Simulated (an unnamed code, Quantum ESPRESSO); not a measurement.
# The valence band of LaB6 as photoemission sees it, part 8 of 8

What would valence photoemission of LaB6 look like, and what sets its shape?

The unnamed code and Quantum ESPRESSO 7.5; DFT, PBEsol, plane-wave PAW, default files, scalar-relativistic (the session's first sound run).

So far. Step 7 (Quantum ESPRESSO: self-consistent run): The run ends at a pressure of -3.66 GPa, with forces up to 0.63 eV/Å. Step 10 (Quantum ESPRESSO: bands): Of the bands kept, 1 crosses the Fermi level on this path.

## Step 11: Other settings: scf.lower_state_search = "standard"

This step: DFT, PBEsol, plane-wave PAW, default files, scalar-relativistic; changed: scf.lower_state_search = "standard" (unnamed code).

Some settings are changed to see whether the read-outs move.

Input file input.yaml:

```yaml
crystal:
  lattice:
    - [4.157, 0.0, 0.0]
    - [0.0, 4.157, 0.0]
    - [0.0, 0.0, 4.157]
  atoms:
    - { symbol: La, position: [0.0, 0.0, 0.0] }
    - { symbol: B, position: [0.5, 0.5, 0.8025] }
    - { symbol: B, position: [0.5, 0.5, 0.1975] }
    - { symbol: B, position: [0.5, 0.8025, 0.5] }
    - { symbol: B, position: [0.8025, 0.5, 0.5] }
    - { symbol: B, position: [0.5, 0.1975, 0.5] }
    - { symbol: B, position: [0.1975, 0.5, 0.5] }
kpoints:
  mp_grid: { grid: [8, 8, 8] }
scf:
  occupations: { method: fermi_dirac, width: 0.05 }
  n_extra_bands: 18
  lower_state_search: standard
hamiltonian:
  xc: pbesol
  pseudopotentials: { kind: paw }
output:
  forces: true
  stress: true
  dos:
    projected: true
    de: 0.05
    e_range: [-28, 12]
    nscf_kmesh: { grid: [14, 14, 14] }
```

The run is started by

```
$ dft run input.yaml --threads 2 --pin off --max-ram 6144MiB --backend cpu --events-out ev --progress --plain --runs-dir out
```

Numbers of over 12 decimals in the logs are rounded to 6 here.

Output:

```text
[...]
Crystal: 7 atoms, lattice volume = 71.836 Å³
Basis set: ecut = 420 eV, 1365 PW (Γ), exchange–correlation on 60×60×60 points (8 copies of the dense FFT grid, shifted against one another)
Bands: 33, of which v1, the nominal top of the filled ones, is band 15 counted from 1 (14 counted from 0)
Symmetry: 48 space group operations
[...]
k-points: 35 of 512
[...]
SCF iter   1: F=—  HF=-7081.217594 eV  |F-HF|=—  |Δ(HF+E_count)|=         —  Δρ=4.57e-3  dr2=2.32e-2  ethr=1.77e-3  ⟨swp⟩=5.3  Hψ=4998  notcnv=0  defer=76
[...]
SCF iter   6: F=-7081.209025 eV  HF=-7081.209025 eV  |F-HF|=1.47e-9  |Δ(HF+E_count)|=   1.30e-7  Δρ=5.00e-6  dr2=1.24e-8  ethr=3.45e-10  ⟨swp⟩=9.1  Hψ=5829  notcnv=0
SCF 1 converged in 6 iterations: F = -7081.209025 eV  dr2 = 1.24e-8
[...]
SCF converged after 6 iterations
Free energy (F): -7081.209025 eV
[...]
Internal energy: -7081.202346 eV  (E = F + TS)
E sigma→0 (E₀):  -7081.205686 eV
Entropy (-TS):   -0.006679 eV (-0.954 meV/atom)
Fermi energy:    11.888171 eV
[...]
--- Forces (eV/Å), atoms counted from 1 ---
  atom   1  La    -0.00000000     0.00000000     0.00000000
  atom   2  B      0.00000000     0.00000000    -0.63320892
  atom   3  B      0.00000000     0.00000000     0.63320892
  atom   4  B      0.00000000    -0.63320892     0.00000000
  atom   5  B     -0.63320892    -0.00000000    -0.00000000
  atom   6  B     -0.00000000     0.63320892     0.00000000
  atom   7  B      0.63320892     0.00000000     0.00000000
  max |Σ_I F_I| component: 2.06e-16 eV/Å
--- Stress (GPa, compression-positive) ---
       -3.836171       0.000000       0.000000
        0.000000      -3.836171       0.000000
        0.000000       0.000000      -3.836171
  P = ⅓ Tr σ = -3.8362 GPa (-38.362 kbar)
--- Band table (eV; the first three rows and the last of 35) ---
  k-point 0: bands = [... 11 lower, 10.2392, 10.2392, 10.2392, 12.1440, 12.1440, 12.1440, 13.4592, 13.4592, ... 14 higher]
  k-point 1: bands = [... 11 lower, 9.7921, 9.7921, 10.2906, 11.4577, 12.6406, 12.6406, 13.5033, 13.7951, ... 14 higher]
  k-point 2: bands = [... 11 lower, 9.1498, 9.1498, 10.4228, 10.4709, 13.2588, 13.2588, 13.5335, 13.8893, ... 14 higher]
  k-point 34: bands = [... 11 lower, 9.6463, 9.6463, 9.6463, 13.4735, 13.7163, 13.7163, 13.7163, 13.7418, ... 14 higher]
```

Elapsed: 6.2 s, on 2 threads of Arm Neoverse V2, shared host; peak memory 0.4 GiB.

Numbers from this step:

```yaml
free_energy: -7081.2090 eV
fermi_energy: 11.89 eV
pressure: -3.836 GPa
share_of_occupied_states_in_no_projected_shell: 0.0029 of the occupied states in the window
dos_at_the_fermi_level: 0.863 states/eV/cell
```

The DOS has structure finer than the step of the table below, so its rows give means over 2 eV, whole bins alone (the curve runs from -18.9 to 6.47 eV). Peaks (eV: height): total -16.6: 12.3, -14.6: 8.27, -9.6: 4.64, 2.0: 35.2; B 2p -14.6: 4.15, -4.3: 3.34, -4.0: 3.72, -3.3: 3.43; B 2s -17.1: 0.562, -14.6: 2.92, -9.6: 1.74, 4.2: 0.448; La 5d -4.0: 0.453, 2.0: 0.888, 3.4: 3.22, 5.4: 1.64; La 4f 2.0: 33.3.

Table of DOS by E, zero at the Fermi level; means over each step; 7 of 9 lines; values in states/eV/cell:

```
E (eV)  total   B 2p    B 2s    La 5d    La 4f    La 6p    La 6s
   -16   1.99  0.130  0.0319  0.00681   2.7e-4        0  0.00795
   -14  0.974  0.477   0.347   0.0230   9.1e-4        0   0.0113
   -12      0      0       0        0        0        0        0
   -10   1.48  0.708   0.548   0.0841  0.00393   0.0757   0.0276
    -8   1.54  0.908   0.459   0.0896  0.00675   0.0603  0.00796
    -6   1.60   1.16   0.245    0.130   0.0114   0.0228   0.0159
    -4   3.23   2.69   0.153    0.264   0.0430   0.0623  0.00673
    -2   1.31   1.11  0.0275    0.123   0.0428  0.00416  0.00264
     0   1.07  0.440  0.0157    0.280    0.313  0.00227  0.00346
     2   7.91  0.664   0.123    0.813     6.24  0.00300  0.00874
     4   3.62  0.968   0.291     1.94    0.261  0.00495   0.0729
```

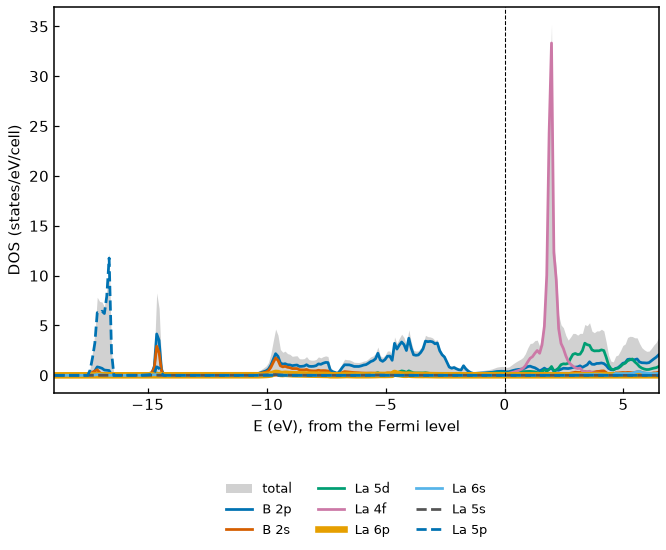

DOS, plotted against E.

The free energy moves by 0.0 meV an atom against the base run, the DOS at the Fermi level from 0.86 to 0.86 states/eV.

## Step 12: The programs side by side

Each program ran the same cell and functional with its own potentials and basis. Levels are from each run's zero of energy.

```
quantity  unnamed  QE
```

## Step 13: What came out

| Item | Value |
| --- | --- |
| least gap on the mesh and the path | under 0.05 eV or none |
| strongest listed peak within 13 eV of the zero, at 1486.7 eV | 9.6 eV binding, led by B 2s |
| strongest listed peak within 13 eV of the zero, at 21.2 eV | 3.1 eV binding, mostly B 2p |
| PBEsol (9.7 s on 2 threads) | no clear gap, highest Al Kα peak within 13 eV at 9.6 eV (B 2s) |
| spin–orbit (2.3 min on 2 threads) | no clear gap, highest Al Kα peak within 13 eV at 9.7 eV (B 2s) |
| +U (11 s on 2 threads) | no clear gap, highest Al Kα peak within 13 eV at 9.8 eV (B 2s) |
| LDA (9.5 s on 2 threads) | no clear gap, highest Al Kα peak within 13 eV at 9.5 eV (B 2s) |
| coarse-dos (3.5 s on 2 threads) | no clear gap, highest Al Kα peak within 13 eV at 9.4 eV (B 2s) |
| qe | no clear gap, highest Al Kα peak within 13 eV at 9.6 eV (B 2s) |
| other settings (6.2 s on 2 threads) | no clear gap, highest Al Kα peak within 13 eV at 9.6 eV (B 2s) |

**Reading.** LaB6 is without a gap at the base level, and its valence spectrum changes with photon energy as the shells' cross sections do. At 21.2 eV the valence spectrum has its highest listed peaks within 10.8 eV at 3.1 eV (B 2p), 4.2 eV (B 2p) and 9.4 eV (B 2p). At 1486.7 eV the valence spectrum has its highest listed peaks within 13 eV at 0.3 eV (La 5d), 2.1 eV (La 5d), 4.2 eV (La 5d), 5.3 eV (La 5d) and 9.6 eV (mixed, B 2s leading), and the deeper La 5p line at 16.9 eV is higher still (without the spin–orbit splitting that a measurement shows). The shell named is the one with most of the intensity, cross sections included, not always the one with most states there. At 21.2 eV the area is led by B 2p (75 %), at 8047.8 eV by La 5p (92 %), a shell that the model's window at 21.2 eV leaves out. These are Kohn–Sham levels; self-energy shifts and satellites are missing. Each run has its own recipe for the spectra (widths, photon energies, in some runs the light), so peak heights and places can differ between runs for that reason too.

[Logs are printed without paths, hosts, clocks, repeated set-up lines and the standing remarks that a program may print on its own settings, such as how far it seeks lower states.]

[Hosts, paths, dates, database ids (printed as entryN), source tags and the programs' standing remarks are cut or masked in the printed files.]

[Maps of the electrostatic potential energy from the unnamed code leave out the sawtooth potential of an applied field or a dipole correction, so their vacuum need not be flat; work functions include it.]

[Peak lists hold at most the 14 tallest peaks of each spectrum; further lines can be left out.]
